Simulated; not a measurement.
# WTeS: absorption of a single sheet

A sheet of WTeS, a = 3.366 Å in the plane. Its cell was built from a single layer of WSeS, with all Se replaced by Te. The response was computed with LDA, from independent transitions between the bands, on a mesh of 18 × 18 × 1 k-points, with Gaussian lines of 0.17 eV full width. The curve is for a free sheet in a vacuum, with light falling on it at a right angle.

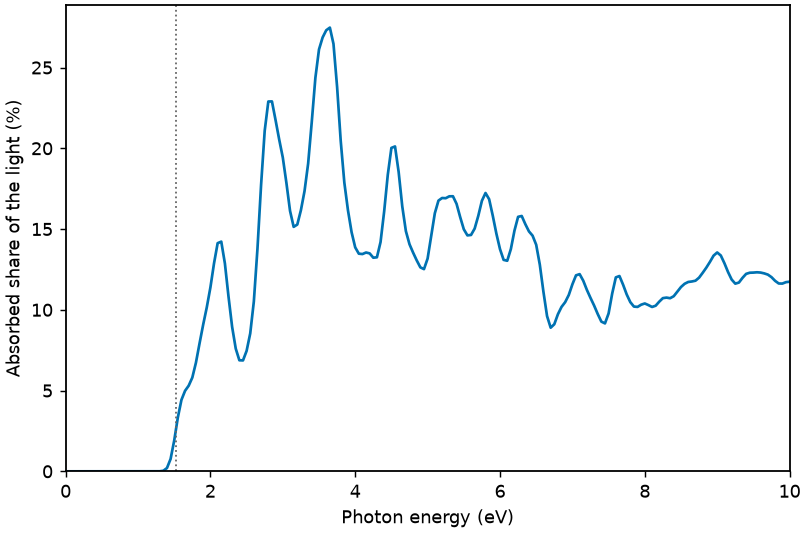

The dotted line marks the smallest vertical gap on the mesh, 1.52 eV. In the range drawn absorption is strongest at 3.6 eV, where the sheet takes up 27.5 % of the light. The first maximum lies at 2.1 eV with 14.4 %.

The attraction between electron and hole, which binds excitons especially strongly in sheets, is left out. Local fields are left out too. The smallest gap of all, 1.17 eV on the mesh, is indirect; the weak absorption that sets in there needs phonons and is missing here. LDA as a rule gives too small a gap, while the missing spin–orbit coupling, sizeable for W and Te, as a rule widens it. Whether the sheet is stable in this form isn't tested.

The run (SCF and optical response, LDA, TeWS, 3 atoms, k-mesh 9×9×1, cutoff 420 eV, dense mesh 18×18×1) took 61 s on 4 threads of AMD EPYC 7R43 (Zen 3), shared host.
